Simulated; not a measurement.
**Molecular dynamics, with input and output: C4H4**

System: C4H4, SMILES C=C=C=C.
Method: RKS PBE-d3bjatm/def2-SVP.

The geometry comes from this level: PBE0-D4/def2-TZVP.

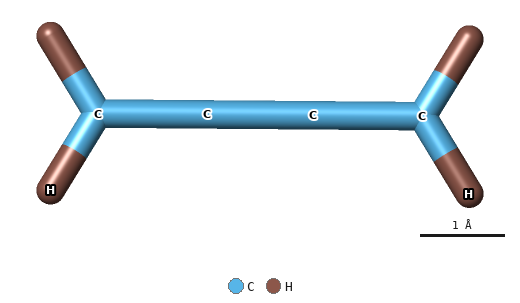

The starting structure (stick view, seen on its broad side).

### The input
```yaml
crystal:
  periodic: [false, false, false]
  atoms:
    - {symbol: C, position_ang: [-0.690972, 1.759349, -0.404372]}
    - {symbol: C, position_ang: [-0.217046, 0.567951, -0.136351]}
    - {symbol: C, position_ang: [0.240315, -0.582186, 0.122326]}
    - {symbol: C, position_ang: [0.714032, -1.773645, 0.390446]}
    - {symbol: H, position_ang: [-1.173916, 1.973531, -1.352528]}
    - {symbol: H, position_ang: [-0.615865, 2.570295, 0.313148]}
    - {symbol: H, position_ang: [0.638278, -2.584781, -0.326792]}
    - {symbol: H, position_ang: [1.197374, -1.987716, 1.338423]}
basis:
  gaussian: {orbitals: def2-SVP}
hamiltonian: {xc: {name: PBE}, dispersion: d3bjatm}
md: {timestep: 2 fs, n_steps: 30, ensemble: nve, temperature: 300, initial_velocities: maxwell_boltzmann, seed: 639}
```

Launch command:
```bash
dft run in.yaml --threads 2 --pin off --events-out ev --progress --plain --max-ram 4352MiB
```

### What the program printed
```
Functional definition: PBE
  name "PBE"
  cite "Perdew, Burke & Ernzerhof, Phys. Rev. Lett. 77, 3865 (1996) doi:10.1103/PhysRevLett.77.3865"
  parent pbe
  parameter kappa = 0.804
  parameter beta = 0.06672455060314922
  exchange = pbe_x(kappa = kappa, mu = beta*pi^2/3)
  correlation = pbe_c(beta = beta)
864 factors; their error is unknown
mean field evaluation 1: about -4194.3555 eV, gradient 5.0e1 eV
mean field evaluation 2: about -4192.4006 eV, gradient 5.7e1 eV
mean field evaluation 4: about -4201.6505 eV, gradient 5.3e0 eV
mean field evaluation 8: about -4201.6885 eV, gradient 2.3e-2 eV
mean field evaluation 16: about -4201.6885 eV, gradient 1.3e-5 eV
mean field -4201.68851942 eV, -154.4092050819 hartree, gradient 1.3e-5 eV, S^2 0.000000; 0 other end points of the search recorded, 0 dependent functions left out
the calculation of the forces begins
reference -4201.68854881 eV, -154.4092061619 hartree; 14, 14 occupied and 62, 62 virtual orbitals, 864 factors
md step     0: t =     0.00 fs  T =   300.0 K  F+E_penalty+E_count = -4201.81315870 eV  E_kin = 0.232668 eV  conserved = -4201.58049070 eV  (25 SCF iters)
these checks for a lower state are left out or cut short: starts, cluster_reference, orbital_swaps, neighbouring_geometries, increment
864 factors; their error is unknown
mean field -4201.63395324 eV, -154.4071998118 hartree, gradient 1.5e-5 eV, S^2 0.000000; 0 other end points of the search recorded, 0 dependent functions left out
the calculation of the forces begins
reference -4201.63398259 eV, -154.4072008903 hartree; 14, 14 occupied and 62, 62 virtual orbitals, 864 factors
md step     1: t =     2.00 fs  T =   246.2 K  F+E_penalty+E_count = -4201.75854154 eV  E_kin = 0.190918 eV  conserved = -4201.56762319 eV  (30 SCF iters, 3 dispersion substeps)
[... from here on the SCF iterations and repeated set-up lines of each step are left out, up to the last step ...]
md step     2: t =     4.00 fs  T =   198.8 K  F+E_penalty+E_count = -4201.71838664 eV  E_kin = 0.154145 eV  conserved = -4201.56424185 eV  (30 SCF iters, 3 dispersion substeps)
md step     3: t =     6.00 fs  T =   212.8 K  F+E_penalty+E_count = -4201.74277317 eV  E_kin = 0.165077 eV  conserved = -4201.57769625 eV  (30 SCF iters, 3 dispersion substeps)
md step     4: t =     8.00 fs  T =   170.8 K  F+E_penalty+E_count = -4201.69190969 eV  E_kin = 0.132452 eV  conserved = -4201.55945797 eV  (30 SCF iters, 3 dispersion substeps)
md step     5: t =    10.00 fs  T =   187.9 K  F+E_penalty+E_count = -4201.72510986 eV  E_kin = 0.145708 eV  conserved = -4201.57940156 eV  (30 SCF iters, 3 dispersion substeps)
md step     6: t =    12.00 fs  T =   150.6 K  F+E_penalty+E_count = -4201.68409928 eV  E_kin = 0.116808 eV  conserved = -4201.56729155 eV  (30 SCF iters, 3 dispersion substeps)
md step     7: t =    14.00 fs  T =   128.0 K  F+E_penalty+E_count = -4201.66650595 eV  E_kin = 0.099280 eV  conserved = -4201.56722557 eV  (31 SCF iters, 3 dispersion substeps)
md step     8: t =    16.00 fs  T =   140.5 K  F+E_penalty+E_count = -4201.68383831 eV  E_kin = 0.108997 eV  conserved = -4201.57484153 eV  (30 SCF iters, 3 dispersion substeps)
md step     9: t =    18.00 fs  T =   123.9 K  F+E_penalty+E_count = -4201.65831677 eV  E_kin = 0.096068 eV  conserved = -4201.56224872 eV  (30 SCF iters, 3 dispersion substeps)
md step    10: t =    20.00 fs  T =   157.5 K  F+E_penalty+E_count = -4201.70029953 eV  E_kin = 0.122130 eV  conserved = -4201.57816932 eV  (30 SCF iters, 3 dispersion substeps)
md step    11: t =    22.00 fs  T =   153.4 K  F+E_penalty+E_count = -4201.68591061 eV  E_kin = 0.119001 eV  conserved = -4201.56690972 eV  (30 SCF iters, 3 dispersion substeps)
md step    12: t =    24.00 fs  T =   171.8 K  F+E_penalty+E_count = -4201.70240196 eV  E_kin = 0.133261 eV  conserved = -4201.56914052 eV  (29 SCF iters, 3 dispersion substeps)
md step    13: t =    26.00 fs  T =   209.9 K  F+E_penalty+E_count = -4201.73637200 eV  E_kin = 0.162808 eV  conserved = -4201.57356399 eV  (30 SCF iters, 3 dispersion substeps)
md step    14: t =    28.00 fs  T =   224.1 K  F+E_penalty+E_count = -4201.73935275 eV  E_kin = 0.173825 eV  conserved = -4201.56552758 eV  (30 SCF iters, 3 dispersion substeps)
md step    15: t =    30.00 fs  T =   253.0 K  F+E_penalty+E_count = -4201.77593952 eV  E_kin = 0.196231 eV  conserved = -4201.57970836 eV  (30 SCF iters, 3 dispersion substeps)
md step    16: t =    32.00 fs  T =   222.7 K  F+E_penalty+E_count = -4201.73974646 eV  E_kin = 0.172725 eV  conserved = -4201.56702165 eV  (27 SCF iters, 3 dispersion substeps)
md step    17: t =    34.00 fs  T =   201.0 K  F+E_penalty+E_count = -4201.72785880 eV  E_kin = 0.155879 eV  conserved = -4201.57197961 eV  (30 SCF iters, 3 dispersion substeps)
md step    18: t =    36.00 fs  T =   170.5 K  F+E_penalty+E_count = -4201.70318973 eV  E_kin = 0.132256 eV  conserved = -4201.57093325 eV  (30 SCF iters, 3 dispersion substeps)
md step    19: t =    38.00 fs  T =   149.2 K  F+E_penalty+E_count = -4201.68162889 eV  E_kin = 0.115716 eV  conserved = -4201.56591294 eV  (30 SCF iters, 3 dispersion substeps)
md step    20: t =    40.00 fs  T =   151.8 K  F+E_penalty+E_count = -4201.69667021 eV  E_kin = 0.117751 eV  conserved = -4201.57891910 eV  (30 SCF iters, 3 dispersion substeps)
md step    21: t =    42.00 fs  T =   115.5 K  F+E_penalty+E_count = -4201.65313956 eV  E_kin = 0.089597 eV  conserved = -4201.56354215 eV  (30 SCF iters, 3 dispersion substeps)
md step    22: t =    44.00 fs  T =   132.3 K  F+E_penalty+E_count = -4201.67598549 eV  E_kin = 0.102609 eV  conserved = -4201.57337650 eV  (30 SCF iters, 3 dispersion substeps)
md step    23: t =    46.00 fs  T =   135.1 K  F+E_penalty+E_count = -4201.67395463 eV  E_kin = 0.104783 eV  conserved = -4201.56917199 eV  (30 SCF iters, 3 dispersion substeps)
md step    24: t =    48.00 fs  T =   167.1 K  F+E_penalty+E_count = -4201.69596367 eV  E_kin = 0.129566 eV  conserved = -4201.56639783 eV  (31 SCF iters, 3 dispersion substeps)
md step    25: t =    50.00 fs  T =   210.1 K  F+E_penalty+E_count = -4201.74412449 eV  E_kin = 0.162942 eV  conserved = -4201.58118265 eV  (30 SCF iters, 3 dispersion substeps)
md step    26: t =    52.00 fs  T =   184.8 K  F+E_penalty+E_count = -4201.70425950 eV  E_kin = 0.143310 eV  conserved = -4201.56094973 eV  (30 SCF iters, 3 dispersion substeps)
md step    27: t =    54.00 fs  T =   223.7 K  F+E_penalty+E_count = -4201.75022882 eV  E_kin = 0.173519 eV  conserved = -4201.57670981 eV  (30 SCF iters, 3 dispersion substeps)
md step    28: t =    56.00 fs  T =   210.3 K  F+E_penalty+E_count = -4201.73157556 eV  E_kin = 0.163067 eV  conserved = -4201.56850824 eV  (30 SCF iters, 3 dispersion substeps)
md step    29: t =    58.00 fs  T =   221.9 K  F+E_penalty+E_count = -4201.73820994 eV  E_kin = 0.172111 eV  conserved = -4201.56609888 eV  (30 SCF iters, 3 dispersion substeps)
these checks for a lower state are left out or cut short: starts, cluster_reference, orbital_swaps, neighbouring_geometries, increment
864 factors; their error is unknown
mean field -4201.65318251 eV, -154.4079064743 hartree, gradient 1.5e-5 eV, S^2 0.000000; 0 other end points of the search recorded, 0 dependent functions left out
the calculation of the forces begins
reference -4201.65321233 eV, -154.4079075704 hartree; 14, 14 occupied and 62, 62 virtual orbitals, 864 factors
864 factors; their error is unknown
mean field evaluation 256: about -4201.6532 eV, gradient 8.8e-3 eV
mean field -4201.65318251 eV, -154.4079064743 hartree, gradient 2.2e-5 eV, S^2 0.000000; 1 other end points of the search recorded, 0 dependent functions left out
the calculation of the forces begins
reference -4201.65321233 eV, -154.4079075704 hartree; 14, 14 occupied and 62, 62 virtual orbitals, 864 factors
md step    30: t =    60.00 fs  T =   249.2 K  F+E_penalty+E_count = -4201.77581987 eV  E_kin = 0.193283 eV  conserved = -4201.58253648 eV  (27 SCF iters, 3 dispersion substeps)
```

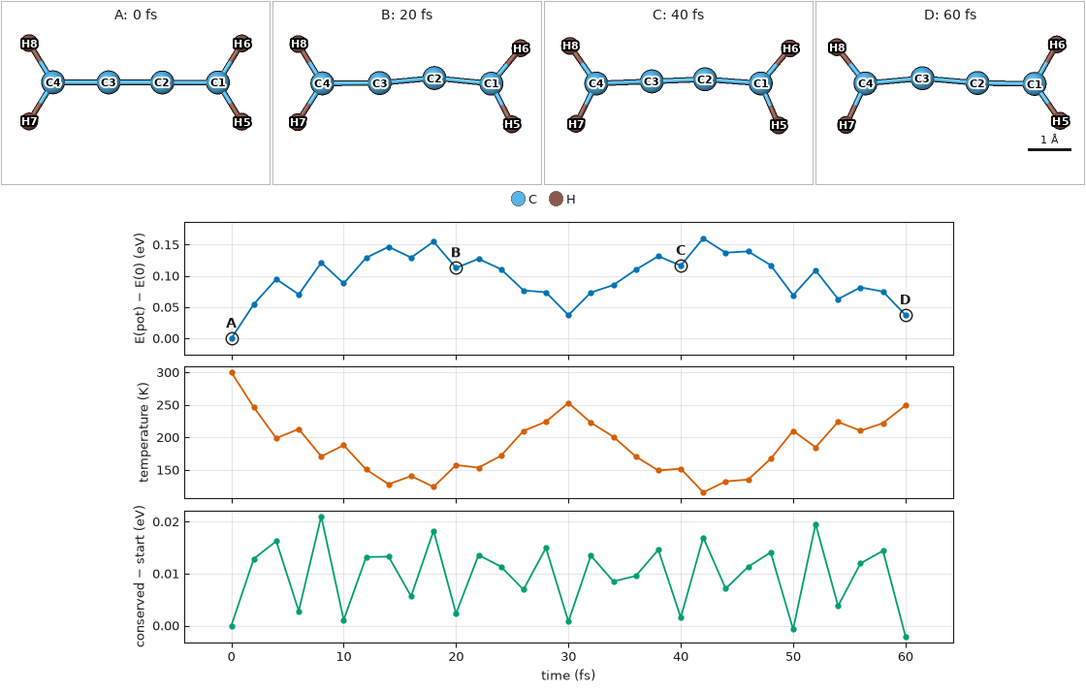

Frames of the molecular dynamics (ball-and-stick, seen on its broad side) above the curves, on which the letters mark them. The trajectory kept here has 31 frames over 60 fs. The temperature starts at 300 K, ranges from 116 to 300 K and averages 187 K over the second half. The potential energy ends 0.037 eV above its first value. The conserved quantity stays within 0.023 eV. After an unweighted best fit of the last frame on the first, the root-mean-square displacement is 0.09 Å, and H8 has moved furthest (0.15 Å).

```
Total energy: -4201.77584970 eV, -154.4124144104 hartree
Atom 0 at    -0.706534     1.799904    -0.448766 Å, force     0.592158    -1.286694     0.820432 eV/Å
Atom 1 at    -0.246679     0.573721    -0.143132 Å, force     0.474139    -0.563540     0.031823 eV/Å
Atom 2 at     0.267295    -0.570299     0.214384 Å, force    -0.465861     0.230177    -0.585848 eV/Å
Atom 3 at     0.729878    -1.828610     0.367861 Å, force    -0.421700     1.356832    -0.013343 eV/Å
Atom 4 at    -1.036772     2.111397    -1.432414 Å, force    -0.247769    -0.017369    -0.647427 eV/Å
Atom 5 at    -0.738718     2.541197     0.345745 Å, force    -0.035727     0.531791     0.357224 eV/Å
Atom 6 at     0.693308    -2.533408    -0.468977 Å, force     0.043606    -0.176841    -0.253067 eV/Å
Atom 7 at     1.156279    -2.186549     1.309872 Å, force     0.061155    -0.074357     0.290207 eV/Å
Dipole moment:    -0.000675     0.002291    -0.026193 e Å
```

### Trajectory as extended XYZ (Å, eV, eV/Å), 12 of the 31 frames kept, from step=0 to step=30
```
8
Properties=species:S:1:pos:R:3:forces:R:3 step=0 time_fs=0.0 energy=-4201.81316 temperature=300.0
C    -0.6910    1.7593   -0.4044   -0.1916   0.4817  -0.1084
C    -0.2170    0.5680   -0.1364   -0.0458   0.1152  -0.0259
C     0.2403   -0.5822    0.1223    0.0458  -0.1152   0.0260
C     0.7140   -1.7736    0.3904    0.1916  -0.4818   0.1083
H    -1.1739    1.9735   -1.3525   -0.2976   0.1666  -0.5593
H    -0.6159    2.5703    0.3131    0.0273   0.5130   0.4064
H     0.6383   -2.5848   -0.3268   -0.0265  -0.5127  -0.4068
H     1.1974   -1.9877    1.3384    0.2968  -0.1668   0.5597
8
Properties=species:S:1:pos:R:3:forces:R:3 step=3 time_fs=6.0 energy=-4201.74277 temperature=212.8
C    -0.6788    1.7552   -0.4072   -1.0690   1.5160  -1.5456
C    -0.2529    0.5692   -0.0915    0.6415  -0.2274   0.1152
C     0.2678   -0.5670    0.0942   -0.0964  -1.2474   0.6027
C     0.6990   -1.7829    0.3938    0.6383  -0.6123  -0.4351
H    -1.0977    1.8916   -1.4515    0.1409   0.1486   0.8502
H    -0.6403    2.6292    0.2576    0.0122   0.0977   0.0793
H     0.6431   -2.6103   -0.3657    0.0363   0.3891   0.5015
H     1.2749   -1.9741    1.3264   -0.3038  -0.0643  -0.1683
8
Properties=species:S:1:pos:R:3:forces:R:3 step=5 time_fs=10.0 energy=-4201.72511 temperature=187.9
C    -0.6846    1.7782   -0.4242    0.1304  -0.9190   0.1247
C    -0.2671    0.5655   -0.0596    0.5204   0.9323  -0.3834
C     0.2845   -0.5740    0.0839   -0.6718  -0.5516   0.6297
C     0.6989   -1.7972    0.3928    0.3504   0.5271  -0.4414
H    -1.0516    1.8741   -1.4388   -0.4614   0.3057  -0.6189
H    -0.6575    2.6585    0.2090    0.0420   0.4354   0.4119
H     0.6502   -2.5979   -0.3387   -0.0479  -0.5262  -0.3816
H     1.2785   -1.9764    1.2927    0.1377  -0.2037   0.6589
8
Properties=species:S:1:pos:R:3:forces:R:3 step=8 time_fs=16.0 energy=-4201.68384 temperature=140.5
C    -0.6914    1.7985   -0.4453   -0.0602  -1.1162  -0.5567
C    -0.2741    0.5795   -0.0226    0.8836   0.3347  -0.9319
C     0.2903   -0.5908    0.0828   -1.4163   1.0040   0.4547
C     0.7118   -1.8140    0.3848    0.5749  -0.5271  -0.3360
H    -1.0801    1.9198   -1.5124    0.2535  -0.1439   1.0716
H    -0.6747    2.7116    0.1755    0.0203  -0.1302   0.0876
H     0.6527   -2.6646   -0.3520    0.0399   0.5585   0.4244
H     1.2647   -2.0173    1.3315   -0.2957   0.0202  -0.2137
8
Properties=species:S:1:pos:R:3:forces:R:3 step=11 time_fs=22.0 energy=-4201.68591 temperature=153.4
C    -0.6946    1.7878   -0.4655    0.4973   0.5636   2.2371
C    -0.2569    0.6032   -0.0112    0.7567  -0.5667  -0.9311
C     0.2598   -0.5872    0.0958   -0.3538  -0.5159   0.5927
C     0.7371   -1.8305    0.3701   -0.4693   1.8668   0.3890
H    -1.1029    1.9409   -1.4451   -0.4158  -0.1103  -1.0931
H    -0.6839    2.7326    0.1804    0.0254  -1.0441  -0.5023
H     0.6598   -2.6603   -0.3269   -0.0131  -0.3113  -0.5139
H     1.1840   -2.0619    1.3596   -0.0275   0.1179  -0.1785
8
Properties=species:S:1:pos:R:3:forces:R:3 step=14 time_fs=28.0 energy=-4201.73935 temperature=224.1
C    -0.6929    1.7761   -0.4574   -0.3771  -1.1541  -1.3033
C    -0.2186    0.6115   -0.0260    0.1860  -0.7966  -0.5816
C     0.2178   -0.5938    0.1246    0.3333  -0.2997   0.1633
C     0.7487   -1.8080    0.3567   -0.8911   0.4539  -0.3506
H    -1.1564    1.8947   -1.4800    0.4057  -0.1691   0.6495
H    -0.6847    2.6295    0.1631   -0.0414   1.5380   1.0518
H     0.6729   -2.6480   -0.3747    0.0690   0.4259   0.1330
H     1.1108   -2.0756    1.3549    0.3156   0.0017   0.2379
8
Properties=species:S:1:pos:R:3:forces:R:3 step=16 time_fs=32.0 energy=-4201.73975 temperature=222.7
C    -0.6959    1.7642   -0.4583    0.6770   0.5605   2.1907
C    -0.1890    0.6045   -0.0457   -0.4346  -0.1514  -0.3179
C     0.1941   -0.6039    0.1474    0.2727   0.8762  -0.2371
C     0.7440   -1.7839    0.3465   -0.2013  -0.3342   0.9470
H    -1.1380    1.8321   -1.4260   -0.4939   0.2909  -1.2540
H    -0.6924    2.6715    0.2284   -0.0912  -0.7439  -0.7291
H     0.6940   -2.5717   -0.3934    0.0158  -0.5211  -0.5810
H     1.0998   -2.0728    1.3502    0.2554   0.0229  -0.0187
8
Properties=species:S:1:pos:R:3:forces:R:3 step=19 time_fs=38.0 energy=-4201.68163 temperature=149.2
C    -0.6932    1.7541   -0.4337   -0.2998  -1.1349  -1.9626
C    -0.1572    0.5943   -0.0820   -1.1293   0.9316   0.0334
C     0.1662   -0.5995    0.1760    0.8201   0.1278  -0.1828
C     0.7340   -1.7667    0.3471    0.0342  -1.4571  -0.2334
H    -1.1478    1.8089   -1.4712    0.3908   0.2316   0.7889
H    -0.7268    2.6106    0.1885   -0.0577   1.3074   0.9447
H     0.7341   -2.5137   -0.4846    0.0133   0.1612   0.4237
H     1.1450   -2.0618    1.3182    0.2286  -0.1675   0.1882
8
Properties=species:S:1:pos:R:3:forces:R:3 step=22 time_fs=44.0 energy=-4201.67598 temperature=132.3
C    -0.6949    1.7420   -0.4296   -0.7478   2.6390  -0.2979
C    -0.1541    0.6016   -0.1157   -0.5229  -0.9558   0.7528
C     0.1615   -0.5901    0.1992    1.2266  -0.4941  -0.1541
C     0.7256   -1.7836    0.3522    0.2349  -0.1478   0.2541
H    -1.1103    1.8761   -1.4495    0.0588   0.0819   0.0815
H    -0.7674    2.6679    0.2373    0.1892  -1.0526  -0.5036
H     0.7794   -2.4676   -0.5171   -0.0996  -0.1152   0.2178
H     1.2428   -2.0864    1.2958   -0.3393   0.0446  -0.3506
8
Properties=species:S:1:pos:R:3:forces:R:3 step=25 time_fs=50.0 energy=-4201.74412 temperature=210.1
C    -0.7099    1.7765   -0.4403    0.6688  -0.8754   0.3308
C    -0.1700    0.5913   -0.1313   -0.9486   0.0074   0.2893
C     0.1901   -0.5921    0.2171    0.6423   0.3320  -0.4741
C     0.7213   -1.8041    0.3597    0.0793   0.4822  -0.1026
H    -1.0741    1.9706   -1.4414   -0.2715   0.1231  -0.6830
H    -0.7646    2.5954    0.2724    0.0336   0.4093   0.4101
H     0.7891   -2.4740   -0.4984   -0.1677  -0.3520  -0.3579
H     1.2729   -2.1215    1.2438   -0.0361  -0.1264   0.5875
8
Properties=species:S:1:pos:R:3:forces:R:3 step=27 time_fs=54.0 energy=-4201.75023 temperature=223.7
C    -0.7148    1.7933   -0.4503    0.7202  -0.4444   1.2648
C    -0.1944    0.5811   -0.1357   -0.8154   0.4806  -0.0442
C     0.2205   -0.5896    0.2220    0.1155   0.6823  -0.6154
C     0.7215   -1.8145    0.3622    0.4890  -0.0209   0.2697
H    -1.0638    2.0441   -1.4715    0.0065  -0.0776   0.1906
H    -0.7546    2.6051    0.3561    0.0285  -0.7498  -0.9489
H     0.7625   -2.5075   -0.4973   -0.1324   0.0029  -0.0032
H     1.2635   -2.1571    1.2736   -0.4119   0.1269  -0.1133
8
Properties=species:S:1:pos:R:3:forces:R:3 step=30 time_fs=60.0 energy=-4201.77582 temperature=249.2
C    -0.7065    1.7999   -0.4488    0.5922  -1.2867   0.8204
C    -0.2467    0.5737   -0.1431    0.4741  -0.5635   0.0318
C     0.2673   -0.5703    0.2144   -0.4659   0.2302  -0.5858
C     0.7299   -1.8286    0.3679   -0.4217   1.3568  -0.0133
H    -1.0368    2.1114   -1.4324   -0.2478  -0.0174  -0.6474
H    -0.7387    2.5412    0.3457   -0.0357   0.5318   0.3572
H     0.6933   -2.5334   -0.4690    0.0436  -0.1768  -0.2531
H     1.1563   -2.1865    1.3099    0.0612  -0.0744   0.2902
```

### Key numbers

```tsv
quantity	value
outcome	finished
mean temperature over the second half	187 K
trajectory	30 steps, 60 fs
ensemble	nve
temperature in the input	300 K
time step	2 fs
potential energy (last step)	−4201.7758 eV
mean-field energy (last step)	−4201.6532 eV
dispersion energy (last step)	−0.1226 eV
SCF solution under orbital rotations (last step)	stable
largest force (length of the vector) (last step)	1.637 eV/Å
dipole moment (last step)	0.13 D
hardware	2 threads of Arm Neoverse V2, 23 GiB of memory available, shared host
wall time	21 s (CPU time 40 s)
peak memory	0.13 GiB
```

### Remarks

So short a trajectory is not equilibrated.
